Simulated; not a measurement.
## Single-point calculation, with input and output: MgO₂

MgO₂ (P1, 12 atoms in the cell), computed with DFT PBEsol, scalar-relativistic, plane waves, PAW, no spin polarisation.

The structure derives from a Materials Project entry. It belongs to a series of runs on one base structure; here: all atoms moved at random (sigma 0.06 A a component), cell strained at random (sigma 0.03). Figures and captions count atoms from 1; the log counts them from 0 in places.

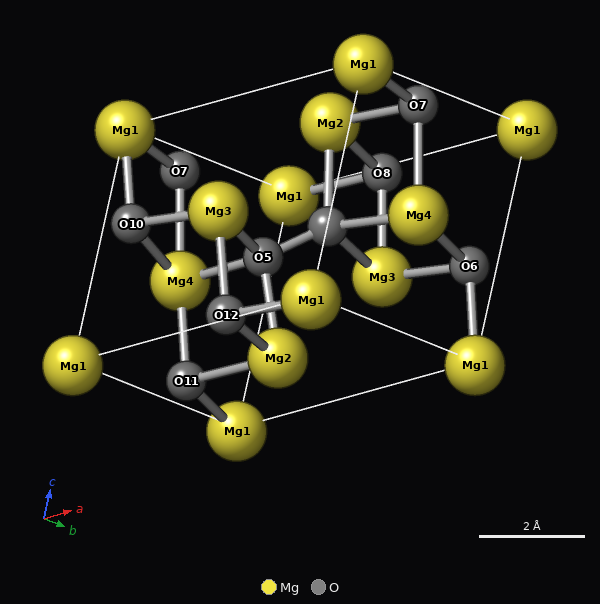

**Figure 1.** The structure (ball-and-stick view of the cell of the calculation, seen at an oblique angle; atoms are numbered from 1 in the order of the input). An atom can appear more than once, as a periodic image.

Input:
```yaml
crystal:
  lattice:
    - [-3.302267603, -1.8142422809, 3.5227834477]
    - [3.1939973802, -1.8110808718, 3.4250045175]
    - [-0.0513972509, 3.639347957, 3.4813319843]
  atoms:
    - { symbol: Mg, position: [-0.0048253591, 0.006715736, -0.012825997] }
    - { symbol: Mg, position: [0.5139773688, 0.4964986424, 0.0102225203] }
    - { symbol: Mg, position: [0.4984743309, -0.0002334073, 0.500150593] }
    - { symbol: Mg, position: [-0.0067825224, 0.5059375389, 0.486012179] }
    - { symbol: O, position: [0.4116842927, 0.4172666453, 0.4454534091] }
    - { symbol: O, position: [0.9176739563, 0.9498398985, 0.4151306217] }
    - { symbol: O, position: [0.9559500592, 0.4152142527, 0.938319571] }
    - { symbol: O, position: [0.4419343949, 0.9421125356, 0.9410893448] }
    - { symbol: O, position: [0.5533349321, 0.5626322669, 0.5765880745] }
    - { symbol: O, position: [0.0655929826, 0.069614773, 0.5877866065] }
    - { symbol: O, position: [0.0664497344, 0.572803375, 0.0597056664] }
    - { symbol: O, position: [0.5865358295, 0.0615977431, 0.0523674107] }
basis:
  ecutwfc: 420
kpoints:
  mp_grid: { grid: [6, 6, 6] }
hamiltonian:
  xc: pbesol
scf:
  occupations: { method: gaussian, width: 0.05 }
output:
  forces: true
  stress: true
  eigenvalues: true
  write_density: true
  write_potential: true
  elf: true
  volumetric_format: npy
```

Run on 2 threads of Arm Neoverse V2, 24 GiB of memory available, shared host.

Command:
```bash
dft run input.yaml --threads 2 --pin off --max-ram 5120MiB --backend cpu --events-out ev --progress --plain --runs-dir out
```

Output:
```
Engine: dft, aarch64-unknown-linux-gnu
Pseudopotentials: kind: paw
Pseudopotential: Mg, paw, valence charge 10, recommended cutoff 420 eV (normal), Mg.paw
Pseudopotential: O, paw, valence charge 6, recommended cutoff 420 eV (normal), O.paw
Functional definition: PBEsol
  exchange = pbesol_x
  correlation = pbesol_c
Crystal: 12 atoms, lattice volume = 123.097 Å³
Basis set: ecut = 420 eV, 2421 PW (Γ), exchange–correlation on 72×72×72 points (8 copies of the dense FFT grid, shifted against one another)
Bands: 56, of which v1, the nominal top of the filled ones, is band 44 counted from 1 (43 counted from 0)
Symmetry: 1 space group operations
Space group: P1 (ITA 1), of the structure as read, at distance tolerance 5.0e-5 Å
k-points: 112 of 216 (time reversal used)
Non-local potential: Mg, projectors of the file, l = 0: 3, l = 1: 2, l = 2: 1
Non-local potential: O, projectors of the file, l = 0: 2, l = 1: 2, l = 2: 1
PAW form: soft (Blöchl's): semilocal exchange-correlation on the pseudo side does not see the compensation charge
PAW frozen core: Mg, regenerated for the run's functional, and the local potential with it (the file was generated under x = pbe(κ = 0.804, μ = 0.2195149727645171), c = pbe(β = 0.06672455060314922))
PAW frozen core: O, regenerated for the run's functional, and the local potential with it (the file was generated under x = pbe(κ = 0.804, μ = 0.2195149727645171), c = pbe(β = 0.06672455060314922))
PAW one-centre angular grid: Mg, 110 points (default); XC on 64 Gauss nodes
PAW one-centre angular grid: O, 110 points (default); XC on 64 Gauss nodes
Initial density: superposition of atomic densities (neutral atoms: chi_scale 0, normalization atom), corrected by the library's trained network
Initial wavefunctions: pseudopotential atomic-orbital guess
Functional: x = pbesol(κ = 0.804, μ = 0.12345679012345678), c = pbesol(β = 0.046)
SCF iter   1: F=—  HF=-12133.526131 eV  |F-HF|=—  |Δ(HF+E_count)|=         —  Δρ=1.38e-2  dr2=2.12e-1  ethr=1.77e-3  ⟨swp⟩=6.0  Hψ=25447  notcnv=0  defer=64
preconditioner: auto → Resta (q_TF=auto, 2.580 Å⁻¹)  ε∞=3.7  [insulator: Δε(μ)=1.964 eV  Ē_g=15.354 eV  σ=0.050 eV  W_gap=1.00  n_scr=28 (ndim 8)  ℏωp=25.0 eV  f_vac=0.040  D(μ)=0.00/eV (n_scr^D=0)  ε∞_Penn≈3.7]
SCF iter   2: F=—  HF=-12133.463323 eV  |F-HF|=—  |Δ(HF+E_count)|=   6.28e-2  Δρ=2.99e-3  dr2=9.29e-3  ethr=2.41e-4  ⟨swp⟩=2.1  Hψ=9675  notcnv=0  defer=672
SCF iter   3: F=—  HF=-12133.462396 eV  |F-HF|=—  |Δ(HF+E_count)|=   9.27e-4  Δρ=1.42e-3  dr2=1.58e-3  ethr=1.06e-5  ⟨swp⟩=2.4  Hψ=9358  notcnv=0  defer=672
SCF iter   4: F=—  HF=-12133.462541 eV  |F-HF|=—  |Δ(HF+E_count)|=   1.45e-4  Δρ=3.82e-4  dr2=1.51e-4  ethr=1.79e-6  ⟨swp⟩=2.0  Hψ=7935  notcnv=0  defer=672
SCF iter   5: F=—  HF=-12133.462541 eV  |F-HF|=—  |Δ(HF+E_count)|=   1.37e-7  Δρ=2.35e-4  dr2=5.82e-5  ethr=1.71e-7  ⟨swp⟩=2.0  Hψ=8456  notcnv=0  defer=672
SCF iter   6: F=—  HF=-12133.462599 eV  |F-HF|=—  |Δ(HF+E_count)|=   5.79e-5  Δρ=5.17e-5  dr2=3.40e-6  ethr=6.61e-8  ⟨swp⟩=2.0  Hψ=8313  notcnv=0  defer=672
SCF iter   7: F=—  HF=-12133.462599 eV  |F-HF|=—  |Δ(HF+E_count)|=   7.96e-7  Δρ=2.74e-5  dr2=7.86e-7  ethr=3.86e-9  ⟨swp⟩=2.0  Hψ=8680  notcnv=0  defer=672
SCF iter   8: F=-12133.462599 eV  HF=-12133.462599 eV  |F-HF|=2.42e-8  |Δ(HF+E_count)|=   5.74e-8  Δρ=6.10e-6  dr2=4.97e-8  ethr=1.14e-10  ⟨swp⟩=13.2  Hψ=45814  notcnv=0
SCF 1 converged in 8 iterations: F = -12133.462599 eV  dr2 = 4.97e-8
  greatest PAW one-centre occupation: 1.000 electrons in one spin orbital (limit 2), on the Mg atom at site 0 (counted from 0), in its partial waves of l = 0
```

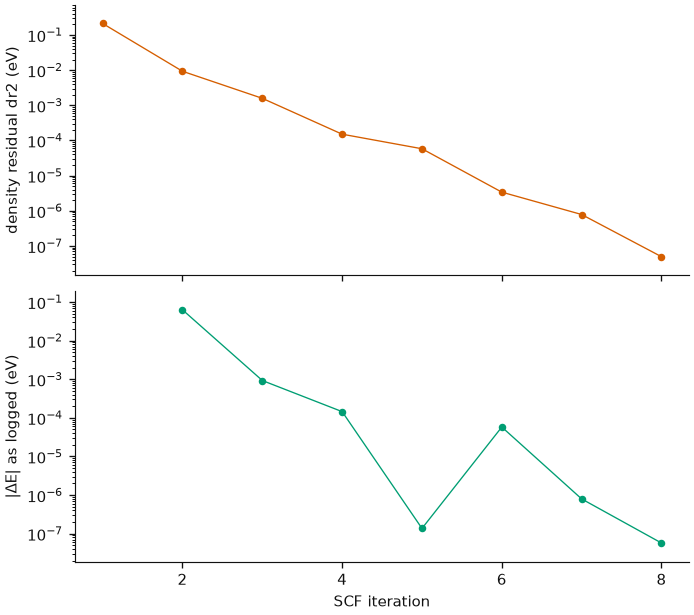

**Figure 2.** Convergence of the self-consistent field: density residual dr2 and size of the energy change against the SCF iteration. The residual falls at every step.

```
SCF converged after 8 iterations
Free energy (F): -12133.462599 eV
Harris-Foulkes:  -12133.462599 eV  (|F-HF|=2.42e-8)
Internal energy: -12133.462599 eV  (E = F + TS)
E sigma→0 (E₀):  -12133.462599 eV
Fermi energy:    8.035392 eV
--- Per-component energies (eV) ---
  E_band       = -1410.001706
  E_kinetic    = 1709.423173
  E_local      = -8583.907610  (includes V_loc(G=0)·N_el)
  E_nonlocal   = 772.484300
  E_hartree    = 2989.353325
  E_xc         = -698.626127
  E_vxc        = -898.137251  (∫ρ·V_xc dr)
  E_paw        = -2341.411130  (= ΣΔE_a)
  E_vpaw       = -388.584829  (= ΣTr[D̂ρ^β])
  E_aug_tail   = 0.019325  (compensation charges beyond the density's cutoff)
  E_ewald      = -5981.315609
  E_core_change = 0.517752  (= ΣΔE_core)
  E_smearing   = -0.000000  (= −TS)
  E_closure    = 0.000000  (closes the sum)
  Σ components = -12133.462599   (vs F -12133.462599, Δ=0.00e0)
--- Forces (eV/Å), atoms counted from 1 ---
  atom   1  Mg    -0.75617642     0.70771069     0.49184814
  atom   2  Mg     0.29676728    -0.09921921    -0.27395307
  atom   3  Mg    -0.05123882     0.25975076    -0.09145212
  atom   4  Mg    -0.03370962     0.45119784     0.20736447
  atom   5  O      0.16242564    -0.58423461    -0.38494929
  atom   6  O     -0.52613045     0.74586117     0.73071567
  atom   7  O      0.96483392    -0.28732599    -3.84460515
  atom   8  O     -0.08511005     0.38310656    -6.61655348
  atom   9  O     -0.15546678    -0.35728153     1.15433613
  atom  10  O      0.08283705    -1.45737492    -1.44729817
  atom  11  O     -0.07986961     0.02112378     3.98367095
  atom  12  O      0.18087153     0.21669964     6.09104734
  max |Σ_I F_I| component: 1.71e-4 eV/Å
--- Stress (GPa, compression-positive) ---
       -6.286595       0.180670       1.803937
        0.180670      -1.189532      -0.753169
        1.803941      -0.753166      12.299542
  P = ⅓ Tr σ = 1.6078 GPa (16.078 kbar)
--- Band table (eV; the first three rows and the last of 112) ---
  k-point 0: bands = ["-66.9109", "-66.8099", "-66.6585", "-66.2606", "-33.8851", "-33.8567", "-33.8430", "-33.7810", "-33.7635", "-33.7380", "-33.6242", "-33.6066", "-33.6023", "-33.2331", "-33.2243", "-33.2018", "-16.5861", "-15.8471", "-14.7291", "-13.8118", "-8.8872", "-8.3559", "-7.8145", "-7.2529", "-1.5703", "0.0891", "0.1296", "0.4646", "0.5749", "0.6221", "0.8847", "1.6015", "1.8484", "2.0634", "2.8059", "2.9108", "4.2826", "4.4523", "4.8146", "5.8654", "6.3046", "6.5802", "6.9147", "7.0582", "9.4510", "10.6851", "10.9015", "12.2933", "13.7910", "13.8323", "14.1357", "14.3681", "17.0256", "17.3675", "17.5140", "18.1712"]
  k-point 1: bands = ["-66.9109", "-66.8099", "-66.6585", "-66.2606", "-33.8850", "-33.8564", "-33.8428", "-33.7810", "-33.7639", "-33.7380", "-33.6242", "-33.6067", "-33.6023", "-33.2332", "-33.2243", "-33.2018", "-16.5794", "-15.8398", "-14.7327", "-13.8080", "-8.9013", "-8.3580", "-7.8261", "-7.2863", "-1.4621", "-0.0435", "0.1051", "0.2848", "0.7503", "0.8227", "1.0175", "1.6169", "1.7751", "1.9766", "2.7256", "2.7852", "4.3270", "4.5313", "4.8816", "5.8948", "6.2083", "6.4526", "6.8742", "6.9999", "9.5110", "10.6676", "11.1696", "12.3249", "13.5947", "14.1641", "14.3732", "14.6180", "16.8821", "17.1802", "17.3735", "18.0275"]
  k-point 2: bands = ["-66.9109", "-66.8099", "-66.6585", "-66.2606", "-33.8849", "-33.8558", "-33.8426", "-33.7810", "-33.7646", "-33.7379", "-33.6243", "-33.6068", "-33.6023", "-33.2336", "-33.2245", "-33.2019", "-16.5660", "-15.8248", "-14.7406", "-13.8002", "-8.9295", "-8.3606", "-7.8500", "-7.3524", "-1.1945", "-0.2845", "0.0623", "0.1766", "0.9801", "1.0771", "1.2731", "1.5475", "1.7194", "1.8309", "2.4076", "2.6384", "4.4190", "4.7309", "5.0470", "5.9465", "5.9715", "6.1815", "6.7420", "6.9263", "9.6264", "10.6970", "11.6852", "12.4490", "13.4137", "14.5174", "14.9774", "15.1770", "16.5276", "16.8241", "17.1510", "17.6177"]
  k-point 111: bands = ["-66.9109", "-66.8099", "-66.6585", "-66.2606", "-33.8854", "-33.8571", "-33.8433", "-33.7813", "-33.7637", "-33.7383", "-33.6244", "-33.6068", "-33.6025", "-33.2333", "-33.2245", "-33.2022", "-16.5217", "-15.8023", "-14.6782", "-13.7833", "-9.4172", "-8.3254", "-7.7469", "-7.2838", "-0.7130", "-0.3831", "-0.2036", "-0.0791", "0.1261", "0.1905", "1.2983", "1.9147", "2.2038", "2.4068", "2.6998", "2.7354", "5.1104", "5.2496", "5.4444", "5.5777", "6.1227", "6.1808", "6.9251", "7.0839", "8.9869", "10.5775", "11.2442", "12.2246", "13.6266", "14.5217", "14.8449", "15.0148", "15.7558", "16.3055", "16.5274", "17.2781"]
```

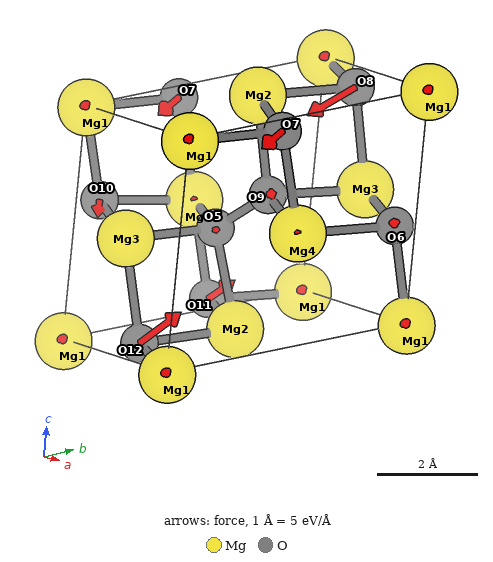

**Figure 3.** Forces on the atoms as red arrows (ball-and-stick view of the cell of the calculation, seen slightly off an axis; atoms are numbered from 1 in the order of the input); the smallest are left out. The largest act on O8 (6.63 eV/Å); O12 (6.10 eV/Å); O11 (3.98 eV/Å); O7 (3.97 eV/Å), among others. The geometry is not a stationary point of this energy.

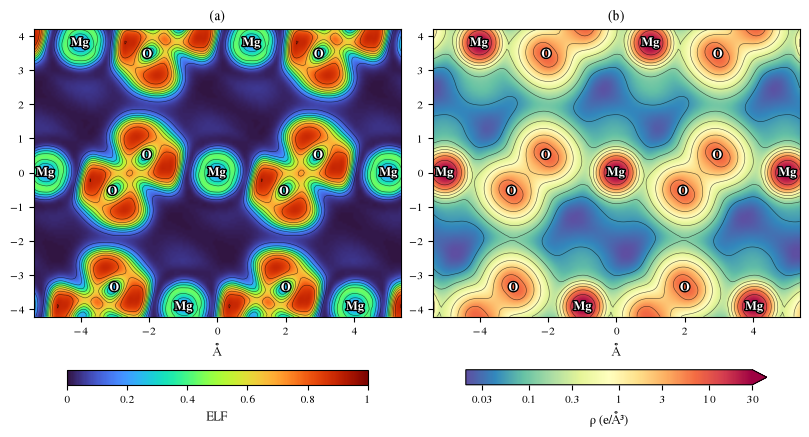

**Figure 4.** (a) electron localisation function; (b) valence electron density on the (011̄) plane of the conventional cell. Mg–O (1.99 Å): ρ is about 0.42 e/Å³ halfway; the ELF is about 0.35 at the midpoint. Mg–O (2.04 Å): ρ at the midpoint is about 0.4 e/Å³; the ELF is about 0.40 at the midpoint. Mg–O (2.11 Å): ρ at the midpoint is about 0.33 e/Å³; the ELF is about 0.35 at the midpoint. Away from the nuclei the density in this plane falls to 0.02 e/Å³ at its lowest. The fields are those of the smooth PAW valence density.

Summary:

| quantity | value |
| --- | --- |
| outcome | converged |
| space group (tolerance 0.01 Å) | P1 (1) |
| electrons treated | 88 |
| free energy | −12133.4626 eV |
| Fermi energy | 8.035 eV |
| gap on the k-point mesh | 1.90 eV |
| pressure | 1.61 GPa |
| largest force (length of the vector) | 6.628 eV/Å |
| wall time | 52 s (CPU time 1.7 min) |
| peak memory | 0.71 GiB |
